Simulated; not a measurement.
# NbRh: density of states by element and shell

NbRh in the monoclinic space group P2/m, with a = 4.889 Å, b = 2.848 Å, c = 7.051 Å and β = 104.1°. An r²SCAN calculation by the program (a plane-wave cutoff of 500 eV and 8 × 12 × 6 k-points); the density of states was taken on 10 × 16 × 8 k-points. Zero is the Fermi level.

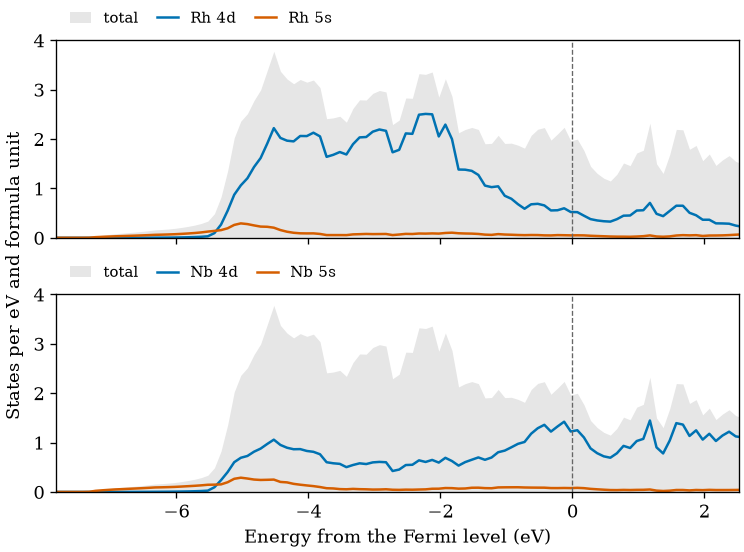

At the Fermi level the density of states is 2.0 states per eV and formula unit, mainly Nb 4d (63 %) with Rh 4d (26 %). In the bands from −7.2 to 0 eV the Rh 4d states hold 8.2 electrons per atom, on average at −2.9 eV. The tallest filled peak in the plot stands near −4.5 eV and is a mix of Rh 4d (58 %) and Nb 4d (28 %).

Whether NbRh takes this structure at room conditions isn't tested here.

Measured cost: 38 s on 4 threads of Intel Xeon 6975P-C (Granite Rapids), shared host (SCF, states at listed k-points, bands and DOS, r2SCAN, NbRh, 6 atoms, k-mesh 8×12×6, cutoff 500 eV, dense mesh 10×16×8).
